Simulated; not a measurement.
# InAs (F-43m): modes against uniaxial strain along [001]

Wanted: the shifts of the zone-centre modes of InAs (F-43m) with strain.

Program: an electronic-structure code. Level of theory: DFT PBEsol, scalar-relativistic, plane waves, PAW; PAW set soft_1. Results are calculated unless marked as measured.

The database entry behind the starting cell differs from later determinations by our own check (about 0.4 % short), so it need not match the best structure at ambient conditions.

## 1. Set-up

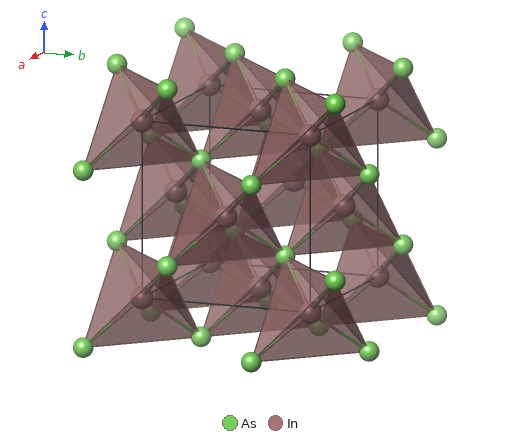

The cell as given, slightly off an axis (arsenic green, indium brown). This picture shows the conventional cell, with its axes. Some periodic images of atoms are drawn too.

## 2. Bringing the structure to rest

The cell and atoms are relaxed, since residual forces and stress would shift the frequencies.

input.yaml reads:

```yaml
crystal:
  lattice:
    - [0.0, 3.018, 3.018]
    - [3.018, 0.0, 3.018]
    - [3.018, 3.018, 0.0]
  atoms:
    - { symbol: As, position: [0.75, 0.75, 0.75] }
    - { symbol: In, position: [0.0, 0.0, 0.0] }
kpoints:
  mp_grid: { grid: [12, 12, 12] }
hamiltonian:
  xc: pbesol
  pseudopotentials: { kind: paw, paw: { folder: soft_1 }, xc_functional: pbe }
scf:
  occupations: { method: gaussian, width: 0.1 }
output:
  forces: true
  stress: true
  eigenvalues: true
  write_density: true
  write_potential: true
  elf: true
  volumetric_format: npy
relax:
  adjacent_minimum: "off"
  f_tol: 0.005
  max_steps: 80
  cell: { stress_tol: 0.05 }
```

Command:

```console
> dft run input.yaml --threads 4 --pin off --max-ram 10240MiB --backend cpu --events-out ev --progress --plain --runs-dir out
```

Numbers of over 12 decimals in the logs are rounded to 6 here.

Output:

```text
Engine: dft, aarch64-unknown-linux-gnu
Pseudopotentials: kind: paw
Pseudopotential: As, paw, valence charge 15, recommended cutoff 420 eV (normal), soft_1/As.paw
Pseudopotential: In, paw, valence charge 13, recommended cutoff 420 eV (normal), soft_1/In.paw
Functional definition: PBEsol
  exchange = pbesol_x
  correlation = pbesol_c
Crystal: 2 atoms, lattice volume = 54.978 Å³
Basis set: ecut = 420 eV, 1067 PW (Γ), exchange–correlation on 60×60×60 points (8 copies of the dense FFT grid, shifted against one another)
Bands: 18, of which v1, the nominal top of the filled ones, is band 14 counted from 1 (13 counted from 0)
Symmetry: 24 space group operations
Space group: F-43m (ITA 216), of the structure as read, at distance tolerance 3.8e-5 Å
k-points: 72 of 1728 (time reversal used)
Non-local potential: As, projectors of the file, l = 0: 2, l = 1: 2, l = 2: 3, l = 3: 1
Non-local potential: In, projectors of the file, l = 0: 2, l = 1: 2, l = 2: 2, l = 3: 1
PAW form: soft (Blöchl's): semilocal exchange-correlation on the pseudo side does not see the compensation charge
PAW frozen core: As, regenerated for the run's functional, and the local potential with it (the file was generated under x = pbe(κ = 0.804, μ = 0.219515), c = pbe(β = 0.066725))
PAW frozen core: In, regenerated for the run's functional, and the local potential with it (the file was generated under x = pbe(κ = 0.804, μ = 0.219515), c = pbe(β = 0.066725))
PAW one-centre angular grid: As, 590 points (default); XC on 64 Gauss nodes
PAW one-centre angular grid: In, 590 points (default); XC on 64 Gauss nodes
Initial density: superposition of atomic densities (chi_scale 0.1, normalization cell, long waves kept (reshape's long-wave potential 0.00 eV rms))
Initial wavefunctions: pseudopotential atomic-orbital guess
Functional: x = pbesol(κ = 0.804, μ = 0.123457), c = pbesol(β = 0.046)
SCF iter   1: F=—  HF=-10338.982068 eV  |F-HF|=—  |Δ(HF+E_count)|=         —  Δρ=2.89e-2  dr2=3.68e-1  ethr=3.10e-3  ⟨swp⟩=6.0  Hψ=6471  notcnv=0
preconditioner: auto → none  [insulator: Δε(μ)=0.853 eV  Ē_g=14.704 eV  σ=0.100 eV  W_gap=0.80  n_scr=14 (ndim 8)  ℏωp=21.2 eV  f_vac=0.007  D(μ)=0.03/eV (n_scr^D=0)  ε∞_Penn≈3.1]
SCF iter   2: F=—  HF=-10338.903289 eV  |F-HF|=—  |Δ(HF+E_count)|=   7.88e-2  Δρ=1.32e-2  dr2=6.73e-2  ethr=1.32e-3  ⟨swp⟩=2.0  Hψ=2158  notcnv=0
SCF iter   3: F=—  HF=-10338.892022 eV  |F-HF|=—  |Δ(HF+E_count)|=   1.13e-2  Δρ=2.02e-3  dr2=5.13e-3  ethr=2.41e-4  ⟨swp⟩=3.0  Hψ=2236  notcnv=0
SCF iter   4: F=—  HF=-10338.890143 eV  |F-HF|=—  |Δ(HF+E_count)|=   1.88e-3  Δρ=6.23e-4  dr2=1.03e-4  ethr=1.83e-5  ⟨swp⟩=2.0  Hψ=2305  notcnv=0
SCF iter   5: F=—  HF=-10338.890170 eV  |F-HF|=—  |Δ(HF+E_count)|=   2.70e-5  Δρ=1.90e-4  dr2=7.12e-6  ethr=3.68e-7  ⟨swp⟩=3.0  Hψ=2305  notcnv=0
SCF iter   6: F=—  HF=-10338.890178 eV  |F-HF|=—  |Δ(HF+E_count)|=   7.37e-6  Δρ=1.44e-5  dr2=8.74e-8  ethr=3.57e-10  ⟨swp⟩=8.3  Hψ=9647  notcnv=0
SCF iter   7: F=-10338.890178 eV  HF=-10338.890178 eV  |F-HF|=1.30e-8  |Δ(HF+E_count)|=   7.63e-9  Δρ=4.70e-6  dr2=1.04e-8  ethr=3.12e-10  ⟨swp⟩=6.0  Hψ=7832  notcnv=0
SCF 1 converged in 7 iterations: F = -10338.890178 eV  dr2 = 1.04e-8
  greatest PAW one-centre occupation: 0.999 electrons in one spin orbital (limit 2), on the As atom at site 0 (counted from 0), in its partial waves of l = 2
relax step   1: F+E_penalty+E_count = -10338.89017784 eV  Δ(F+E_penalty+E_count) = +0.000e0 eV  max|allowed force component| = 1.064e-16 eV/Å  Δτ_max = 0.0000 Å  P = +1.506 GPa  Ω = 54.978 Å³  (7 SCF iters, dr2 threshold 1.00e-7 eV, accepted)
Crystal: 2 atoms, lattice volume = 56.868 Å³
Basis set: ecut = 420 eV, 1139 PW (Γ), exchange–correlation on 60×60×60 points (8 copies of the dense FFT grid, shifted against one another)
Initial density: handed on by an earlier stage of this run
Initial wavefunctions: those handed on with the density
iter 1 solved again at ethr=3.62e-6 eV; its pass at ethr=3.10e-3 eV (dr2=1.01e-3 eV) is discarded
SCF iter   1: F=—  HF=-10338.895828 eV  |F-HF|=—  |Δ(HF+E_count)|=         —  Δρ=1.13e-3  dr2=9.90e-4  ethr=3.62e-6  ⟨swp⟩=2.0  Hψ=8453  notcnv=0
preconditioner: auto → none  [insulator: Δε(μ)=0.685 eV  Ē_g=14.525 eV  σ=0.100 eV  W_gap=0.81  n_scr=14 (ndim 8)  ℏωp=20.9 eV  f_vac=0.104  D(μ)=0.03/eV (n_scr^D=0)  ε∞_Penn≈3.1]
SCF iter   2: F=—  HF=-10338.895719 eV  |F-HF|=—  |Δ(HF+E_count)|=   1.09e-4  Δρ=4.99e-4  dr2=1.31e-4  ethr=3.54e-6  ⟨swp⟩=2.0  Hψ=1549  notcnv=0
SCF iter   3: F=—  HF=-10338.895735 eV  |F-HF|=—  |Δ(HF+E_count)|=   1.57e-5  Δρ=1.61e-4  dr2=2.12e-5  ethr=4.67e-7  ⟨swp⟩=2.0  Hψ=2304  notcnv=0
SCF iter   4: F=—  HF=-10338.895735 eV  |F-HF|=—  |Δ(HF+E_count)|=   2.53e-7  Δρ=3.55e-5  dr2=4.43e-7  ethr=7.57e-8  ⟨swp⟩=2.0  Hψ=2305  notcnv=0
SCF iter   5: F=-10338.895735 eV  HF=-10338.895735 eV  |F-HF|=2.71e-8  |Δ(HF+E_count)|=   4.80e-7  Δρ=8.85e-6  dr2=2.52e-8  ethr=7.14e-10  ⟨swp⟩=9.6  Hψ=9369  notcnv=0
SCF 2 converged in 5 iterations: F = -10338.895735 eV  dr2 = 2.52e-8
relax step   2: F+E_penalty+E_count = -10338.89573544 eV  Δ(F+E_penalty+E_count) = -5.558e-3 eV  max|allowed force component| = 1.417e-17 eV/Å  Δτ_max = 0.0000 Å  P = -0.458 GPa  Ω = 56.868 Å³  energy of the carried Pulay correction = -2.512e-4 eV  (5 SCF iters, dr2 threshold 2.00e-7 eV, accepted)
Crystal: 2 atoms, lattice volume = 56.416 Å³
iter 1 solved again at ethr=2.30e-7 eV; its pass at ethr=3.10e-3 eV (dr2=6.43e-5 eV) is discarded
SCF iter   1: F=—  HF=-10338.896484 eV  |F-HF|=—  |Δ(HF+E_count)|=         —  Δρ=2.64e-4  dr2=5.28e-5  ethr=2.30e-7  ⟨swp⟩=2.0  Hψ=7553  notcnv=0
preconditioner: auto → none  [insulator: Δε(μ)=0.712 eV  Ē_g=14.556 eV  σ=0.100 eV  W_gap=0.80  n_scr=14 (ndim 8)  ℏωp=21.0 eV  f_vac=0.091  D(μ)=0.03/eV (n_scr^D=0)  ε∞_Penn≈3.1]
SCF iter   2: F=—  HF=-10338.896476 eV  |F-HF|=—  |Δ(HF+E_count)|=   7.53e-6  Δρ=1.16e-4  dr2=6.94e-6  ethr=1.89e-7  ⟨swp⟩=2.0  Hψ=1542  notcnv=0
SCF iter   3: F=—  HF=-10338.896477 eV  |F-HF|=—  |Δ(HF+E_count)|=   5.29e-7  Δρ=3.71e-5  dr2=1.12e-6  ethr=2.48e-8  ⟨swp⟩=2.0  Hψ=2304  notcnv=0
SCF iter   4: F=-10338.896477 eV  HF=-10338.896477 eV  |F-HF|=2.07e-8  |Δ(HF+E_count)|=   1.04e-7  Δρ=8.29e-6  dr2=2.28e-8  ethr=7.14e-10  ⟨swp⟩=10.1  Hψ=11218  notcnv=0
SCF 3 converged in 4 iterations: F = -10338.896477 eV  dr2 = 2.28e-8
relax step   3: F+E_penalty+E_count = -10338.89647665 eV  Δ(F+E_penalty+E_count) = -7.412e-4 eV  max|allowed force component| = 2.353e-17 eV/Å  Δτ_max = 0.0000 Å  P = -0.022 GPa  Ω = 56.416 Å³  energy of the carried Pulay correction = -1.918e-4 eV  (4 SCF iters, dr2 threshold 2.00e-7 eV, accepted)
Initial wavefunctions: pseudopotential atomic-orbital guess (no wavefunctions were taken with the density)
iter 1 solved again at ethr=6.61e-8 eV; its pass at ethr=3.10e-3 eV (dr2=1.85e-5 eV) is discarded
SCF iter   1: F=—  HF=-10338.896660 eV  |F-HF|=—  |Δ(HF+E_count)|=         —  Δρ=6.03e-5  dr2=1.20e-7  ethr=6.61e-8  ⟨swp⟩=3.0  Hψ=10026  notcnv=0
preconditioner: auto → none  [insulator: Δε(μ)=0.711 eV  Ē_g=14.557 eV  σ=0.100 eV  W_gap=0.80  n_scr=14 (ndim 8)  ℏωp=21.0 eV  f_vac=0.092  D(μ)=0.03/eV (n_scr^D=0)  ε∞_Penn≈3.1]
SCF iter   2: F=—  HF=-10338.896673 eV  |F-HF|=—  |Δ(HF+E_count)|=   1.38e-5  Δρ=3.02e-5  dr2=3.41e-8  ethr=4.30e-10  ⟨swp⟩=2.0  Hψ=2238  notcnv=0
SCF iter   3: F=—  HF=-10338.896678 eV  |F-HF|=—  |Δ(HF+E_count)|=   4.56e-6  Δρ=4.80e-6  dr2=1.40e-9  ethr=1.22e-10  ⟨swp⟩=2.0  Hψ=1585  notcnv=0
SCF iter   4: F=—  HF=-10338.896678 eV  |F-HF|=—  |Δ(HF+E_count)|=   1.09e-7  Δρ=3.70e-7  dr2=4.44e-11  ethr=5.01e-12  ⟨swp⟩=2.0  Hψ=2305  notcnv=0
SCF iter   5: F=-10338.896678 eV  HF=-10338.896678 eV  |F-HF|=3.64e-12  |Δ(HF+E_count)|=  1.78e-10  Δρ=1.56e-7  dr2=1.10e-11  ethr=1.00e-12  ⟨swp⟩=6.0  Hψ=5633  notcnv=0
SCF 4 converged in 5 iterations: F = -10338.896678 eV  dr2 = 1.10e-11
relax step   4: F+E_penalty+E_count = -10338.89667806 eV  Δ(F+E_penalty+E_count) = -2.014e-4 eV  max|allowed force component| = 3.267e-17 eV/Å  Δτ_max = 0.0000 Å  P = -0.021 GPa  Ω = 56.416 Å³  stress off target by 2.06e-2 GPa  SCF on the basis re-selected at this cell (its energy is not comparable with the rows above)  (5 SCF iters)
basis re-selected at this cell: Δ(F+E_penalty+E_count) = -2.014e-4 eV, ΔP = +0.001 GPa vs the last step (what re-selecting the basis moved, of the pressure what is left beyond the Pulay correction that the steps carried, after the strain that the cell walked since its last selection, with what the two solves' SCF thresholds leave and, on support functions, any second-order correction that the steps lacked; it is no m [...]
SCF converged after 5 iterations
Free energy (F): -10338.896678 eV
Harris-Foulkes:  -10338.896678 eV  (|F-HF|=3.64e-12)
Internal energy: -10338.896525 eV  (E = F + TS)
E sigma→0 (E₀):  -10338.896601 eV
Entropy (-TS):   -0.000153 eV (-0.077 meV/atom)
Fermi energy:    7.330912 eV
--- Per-component energies (eV) ---
  E_band       = -326.964443
  E_kinetic    = 316.588757
  E_local      = -3506.445059  (includes V_loc(G=0)·N_el)
  E_nonlocal   = -63.451480
  E_hartree    = 1740.260956
  E_xc         = -211.376974
  E_vxc        = -163.006560  (∫ρ·V_xc dr)
  E_paw        = -6109.537308  (= ΣΔE_a)
  E_vpaw       = -391.172179  (= ΣTr[D̂ρ^β])
  E_aug_tail   = 0.000146  (compensation charges beyond the density's cutoff)
  E_ewald      = -2506.137896
  E_core_change = 1.202334  (= ΣΔE_core)
  E_smearing   = -0.000153  (= −TS)
  E_closure    = -0.000000  (closes the sum)
  Σ components = -10338.896678   (vs F -10338.896678, Δ=0.00e0)
--- Forces (eV/Å), atoms counted from 1 ---
  atom   1  As    -0.00000000     0.00000000     0.00000000
  atom   2  In     0.00000000    -0.00000000     0.00000000
  max |Σ_I F_I| component: 6.42e-17 eV/Å
--- Stress (GPa, compression-positive) ---
       -0.020584       0.000000      -0.000000
        0.000000      -0.020584      -0.000000
        0.000000      -0.000000      -0.020584
  P = ⅓ Tr σ = -0.0206 GPa (-0.206 kbar)
--- Band table (eV; the first three rows and the last of 72) ---
  k-point 0: bands = [... 10 lower, -4.4917, 6.8797, 7.2703, 7.2703, 7.2703, 11.1292, 11.1292, 11.1292]
  k-point 1: bands = [... 10 lower, -4.4212, 5.9264, 7.1811, 7.1811, 7.9810, 11.1431, 11.2616, 11.2616]
  k-point 2: bands = [... 10 lower, -4.2177, 4.7308, 6.9644, 6.9644, 8.3953, 11.4818, 11.5647, 11.5647]
  k-point 71: bands = [... 10 lower, -2.5038, 1.6237, 4.3733, 4.4569, 11.3649, 11.4769, 12.1443, 13.2472]
--- Relaxed structure (3 steps of the walk, 3 accepted, 1 SCFs on fresh bases) ---
  F+E_penalty+E_count = -10338.89667806 eV   max|allowed force component| = 3.267e-17 eV/Å   (the final SCF, on the basis selected at the relaxed cell)
  cell:  # Å, volume = 56.4158 Å³
    - [0, 3.044086, 3.044086]
    - [3.044086, 0, 3.044086]
    - [3.044086, 3.044086, 0]
  atoms:
    - { symbol: As, position: [0.750000, 0.750000, 0.750000] }
    - { symbol: In, position: [0, 0, 0] }
```

It took 8.4 s on 4 threads of Arm Neoverse V1, shared host; peak memory 0.43 GiB.

The steps of the relaxation:

```csv
step,energy less that of the first step (eV),largest force component (eV/Å),pressure (GPa),volume (Å³)
1,0.0000,0.0000,1.51,54.98
2,-0.0056,0.0000,-0.46,56.87
3,-0.0063,0.0000,-0.02,56.42
4*,-0.0065,0.0000,-0.02,56.42
```

Relaxation steps marked * repeat the geometry before them on a plane-wave basis chosen anew for their cell, so energy and pressure can jump there.

The run keeps the 24 symmetry operations that it works with, so distortions that break them were not tested.

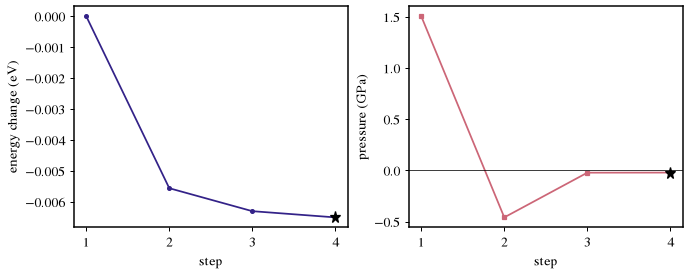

Energy and pressure along the relaxation. Stars mark steps on a basis chosen anew.

```
conventional cell, symmetrised  before  after  change
                         a (Å)   6.036  6.088  +0.9 %
                         b (Å)   6.036  6.088  +0.9 %
                         c (Å)   6.036  6.088  +0.9 %
              volume (Å³/atom)   27.49  28.21  +2.6 %
```

Final coordinates:

```
As In
1.0
     0.00000    3.04409    3.04409
     3.04409    0.00000    3.04409
     3.04409    3.04409    0.00000
As In
1 1
Direct
  0.75000 0.75000 0.75000
  0.00000 0.00000 0.00000
```

This step gave:

| Property | Result |
| --- | --- |
| pressure | -0.02058 GPa |
| volume per atom | 28.21 Å³ |
| gap on the k-mesh | 0 eV |

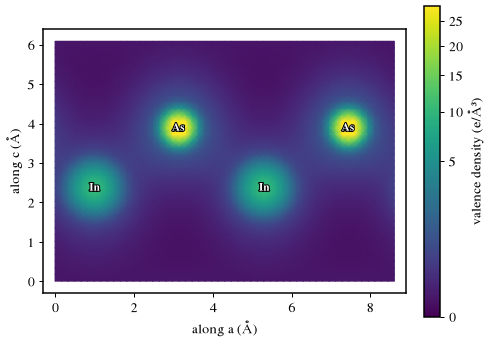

Valence density in the ac plane of a cell with a along [110], b along [-110] and c along [001] of the cube at fractional y = 0.000, with atoms of As and In within 0.2 Å of it. It is the smooth field of the valence electrons, not physical close to the nuclei. The map starts off the cell's origin, so that atoms lie inside it. The colour scale is stretched toward low values.

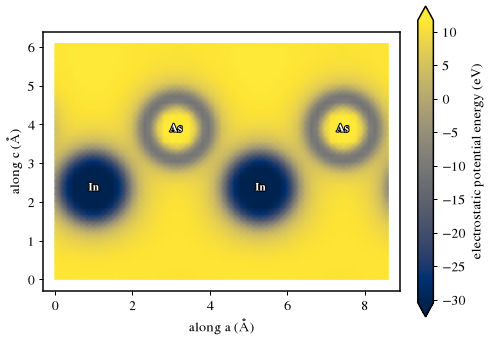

Electrostatic potential energy in the ac plane of a cell with a along [110], b along [-110] and c along [001] of the cube at fractional y = 0.000, with atoms of As and In within 0.2 Å of it. With pseudopotentials it is smooth inside the atoms' cores, unlike the true potential. The map starts off the cell's origin, so that atoms lie inside it.

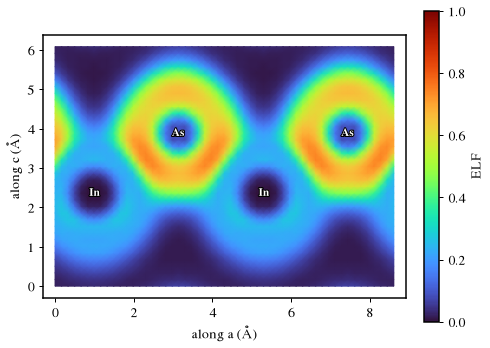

ELF in the ac plane of a cell with a along [110], b along [-110] and c along [001] of the cube at fractional y = 0.000, with atoms of As and In within 0.2 Å of it. It is the smooth field of the valence electrons, not physical close to the nuclei. The map starts off the cell's origin, so that atoms lie inside it.

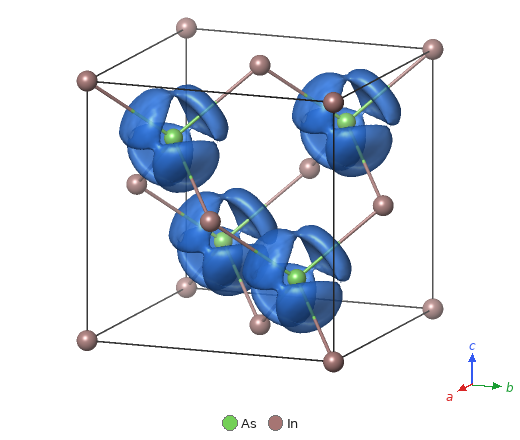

Surface of ELF = 0.66. Bonds to atoms that aren't drawn are left out.

In this step the volume went from 27.49 to 28.21 Å³/atom.

## 3. Tight relaxation

At this level the gap closes at Γ, and partly filled states there would soften the modes. So, after a tight relaxation on a Γ-centred mesh that is not shown, the volume is relaxed again on 12×12×12 points shifted off Γ, the mesh of all runs that follow.

input.yaml reads:

```yaml
crystal:
  lattice:
    - [0.0, 3.0435680955, 3.0435680955]
    - [3.0435680955, 0.0, 3.0435680955]
    - [3.0435680955, 3.0435680955, 0.0]
  atoms:
    - { symbol: As, position: [0.75, 0.75, 0.75] }
    - { symbol: In, position: [0.0, 0.0, 0.0] }
kpoints:
  mp_grid: { grid: [12, 12, 12], shift: [0.5, 0.5, 0.5] }
hamiltonian:
  xc: pbesol
  pseudopotentials: { kind: paw, paw: { folder: soft_1 }, xc_functional: pbe }
scf:
  occupations: { method: gaussian, width: 0.015 }
output:
  forces: true
  stress: true
  eigenvalues: true
relax:
  adjacent_minimum: "off"
  f_tol: 0.001
  max_steps: 60
  cell: { stress_tol: 0.01, fix: [shape] }
```

Output:

```text
[...]
k-point 181: bands = [... 10 lower, -3.0310, 1.6092, 5.7732, 6.2316, 8.6463, 11.6824, 12.0921, 14.1667]
--- Relaxed structure (2 steps of the walk, 2 accepted, 1 SCFs on fresh bases) ---
[...]
cell:  # Å, volume = 56.3924 Å³
    - [0, 3.043666, 3.043666]
    - [3.043666, 0, 3.043666]
    - [3.043666, 3.043666, 0]
  atoms:
    - { symbol: As, position: [0.749980, 0.749980, 0.749980] }
    - { symbol: In, position: [2.045892522081941e-5, 2.0458925220819416e-5, 2.0458925220819412e-5] }
[key lines of the parts left out:]
SCF converged after 6 iterations
Free energy (F): -10338.896946 eV
Fermi energy:    7.428747 eV
P = ⅓ Tr σ = -0.0015 GPa (-0.015 kbar)
```

Wall time 15 s (4 threads); peak memory 0.53 GiB.

Little changed from the start: no atom moved by 0.005 Å and no cell edge by 0.1 %.

This step gave:

- pressure: -0.001457 GPa
- gap on the k-mesh: 0.3532 eV
- volume per atom: 28.20 Å³

The largest force component left is 0.60 meV/Å and the pressure is -0.001 GPa, within the tolerances set. The cell now holds 28.20 Å³/atom.

## 4. Modes at rest

Phonons follow from the second derivative of the energy, found here by linear response.

The modes at rest are the reference of the series.

input.yaml, the sections that differ from step 3:

```yaml
crystal:
  lattice:
    - [0.0, 3.0436657386, 3.0436657386]
    - [3.0436657386, 0.0, 3.0436657386]
    - [3.0436657386, 3.0436657386, 0.0]
  atoms:
    - { symbol: As, position: [0.7499795411, 0.7499795411, 0.7499795411] }
    - { symbol: In, position: [2.04589e-05, 2.04589e-05, 2.04589e-05] }
output:
  eigenvalues: true
phonons:
  method: dfpt
# kpoints, hamiltonian, scf: as in step 3
# relax: removed
```

Output:

```text
[...]
Crystal: 2 atoms, lattice volume = 56.392 Å³
Basis set: ecut = 420 eV, 1067 PW (Γ), exchange–correlation on 60×60×60 points (8 copies of the dense FFT grid, shifted against one another)
Bands: 18, of which v1, the nominal top of the filled ones, is band 14 counted from 1 (13 counted from 0)
Symmetry: 6 space group operations
k-points: 468 of 1728 (irreducible under 2 space group operations, time reversal used)
[...]
SCF iter   1: F=—  HF=-10338.985608 eV  |F-HF|=—  |Δ(HF+E_count)|=         —  Δρ=2.81e-2  dr2=3.56e-1  ethr=3.10e-3  ⟨swp⟩=6.0  Hψ=42154  notcnv=0
[...]
SCF iter  10: F=-10338.896946 eV  HF=-10338.896946 eV  |F-HF|=1.82e-12  |Δ(HF+E_count)|=  5.46e-12  Δρ=2.36e-8  dr2=4.16e-13  ethr=1.00e-12  ⟨swp⟩=5.0  Hψ=34178  notcnv=0
SCF 1 converged in 10 iterations: F = -10338.896946 eV  dr2 = 4.16e-13
[...]
DFPT response loops at Γ: preconditioner auto → none (the input reference at scf.mixing.eps_inf says where Resta's filter doesn't serve); β = 0.50; Broyden in place of MSR1
SCF converged after 10 iterations
Free energy (F): -10338.896946 eV
[...]
Internal energy: -10338.896946 eV  (E = F + TS)
E sigma→0 (E₀):  -10338.896946 eV
Fermi energy:    7.428747 eV
[...]
--- Band table (eV; the first three rows and the last of 468) ---
  k-point 0: bands = [... 10 lower, -4.4714, 6.4989, 7.2519, 7.2519, 7.6051, 11.1297, 11.1698, 11.1698]
  k-point 1: bands = [... 10 lower, -4.3780, 5.6520, 6.9955, 7.2049, 8.2111, 11.0774, 11.2559, 11.5152]
  k-point 2: bands = [... 10 lower, -4.1548, 4.5083, 6.7028, 7.0101, 8.5523, 11.3902, 11.5294, 11.9405]
  k-point 467: bands = [... 10 lower, -3.0623, 1.5863, 6.1582, 6.2786, 8.2780, 11.8184, 11.9615, 14.0375]
--- Phonons (Γ-DFPT): 2 representative perturbations + reference, on 468 of 1728 k-points (Σ response iterations 6) ---
  k mesh reduced under 2 symmetry operations, with k and −k counted as one. Each operation leaves every solved perturbation unchanged. A smaller set is not used because it would not reduce the number of displacements times k-points to solve
  ASR residual: 4.587e-5 → 0.000e0 eV/Å²; symmetrization residual: 1.768e-5 eV/Å²
  ASR residual per site (eV/Å²): 1.77e-5 4.59e-5
  Γ frequencies (cm⁻¹): 0.00 0.00 0.00 209.49 209.49 209.49
  non-analytic LO–TO correction: not included (Born effective charges unavailable; polar crystals: no LO–TO splitting at Γ)
```

The job ended after 37 s (4 threads; peak memory 1.5 GiB; 2.4 min of CPU time).

Reading the cycles: dr2 is the Hartree energy of the density residual (eV), the measure of convergence; HF is the Harris–Foulkes estimate of the energy, which meets the free energy F at convergence.

This step gave:

* sum-rule residual before enforcement: 4.59e-5 eV/Å²
* highest optical mode at the zone centre (no LO-TO term): 209.5 cm⁻¹
* lowest optical zone-centre mode: 209.5 cm⁻¹

Patterns of degenerate modes are one choice out of their space. The modes at Γ (shares of kinetic energy by element, %):

| mode | frequency (cm⁻¹) | As % | In % |
| --- | --- | --- | --- |
| 1 | 0.0 | 39 | 61 |
| 2 | 0.0 | 39 | 61 |
| 3 | 0.0 | 39 | 61 |
| 4 | 209.5 | 61 | 39 |
| 5 | 209.5 | 61 | 39 |
| 6 | 209.5 | 61 | 39 |

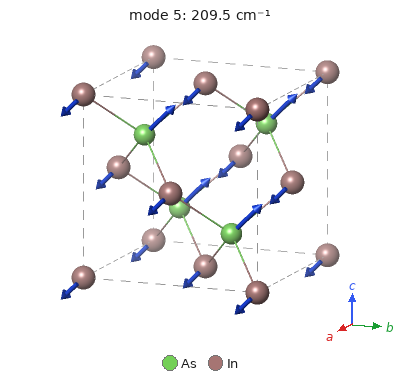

Displacement patterns of mode 5 at Γ; arrows are exaggerated. Bonds to atoms that aren't drawn are left out. Some periodic images of atoms are drawn too.

Before it was imposed, the acoustic sum rule was missed by 4.6e-5 eV/Å². Small misses are needed for a sound result but don't prove that mesh and cutoff are converged. The lowest optical mode is real, 209 cm⁻¹.

(Continued in part 2 of 2.)

[Logs are printed without paths, hosts, clocks, repeated set-up lines and the standing remarks that a program may print on its own settings, such as how far it seeks lower states.]

[Hosts, paths, dates, database ids (printed as entryN), source tags and the programs' standing remarks are cut or masked in the printed files.]
